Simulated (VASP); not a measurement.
# Band structure of CsPbBr₃ by LDA, PBEsol and r²SCAN

CsPbBr₃ (space group I4/mcm, No. 140), with a = 8.198 Å and c = 12.086 Å. The same cell and path were run with LDA, PBEsol and r²SCAN in VASP. Each set has its zero at its own valence-band top.

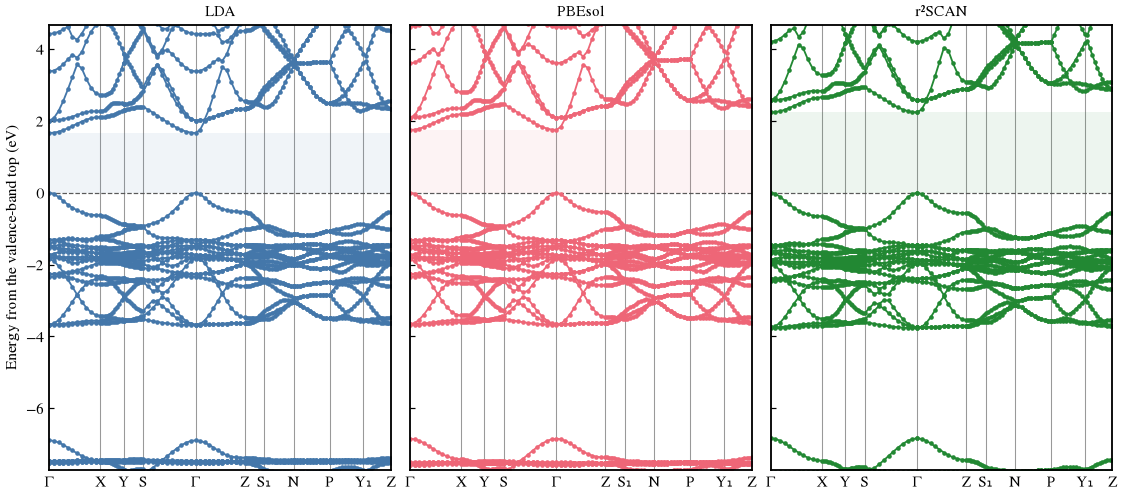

| functional | gap on the path (eV) | smallest vertical gap (eV) | valence top | conduction bottom |
| --- | --- | --- | --- | --- |
| LDA | 1.66 | 1.66 | Γ | Γ |
| PBEsol | 1.75 | 1.75 | Γ | Γ |
| r²SCAN | 2.23 | 2.23 | Γ | Γ |

r²SCAN gives the widest gap on this path, 2.23 eV, and LDA the narrowest, 1.66 eV: 0.57 eV apart. Both band edges stay at the same points. Spin–orbit coupling is left out; with Pb in the crystal it would split and shift some of these bands, gaps included. The structure is taken as given: this run doesn't tell whether it is the form that the compound takes at room conditions.

Unless a measurement is named, the values are calculated.

Wall times of the underlying runs (VASP, SCF and bands, CsPbBr3, 10 atoms, k-mesh 3×3×3, cutoff 400 eV), all on 8 MPI ranks of Intel Xeon Platinum 8488C (Sapphire Rapids), shared host:

| level | wall time |
| --- | --- |
| LDA | 3.2 min |
| PBEsol | 3.2 min |
| r2SCAN | 7.6 min |
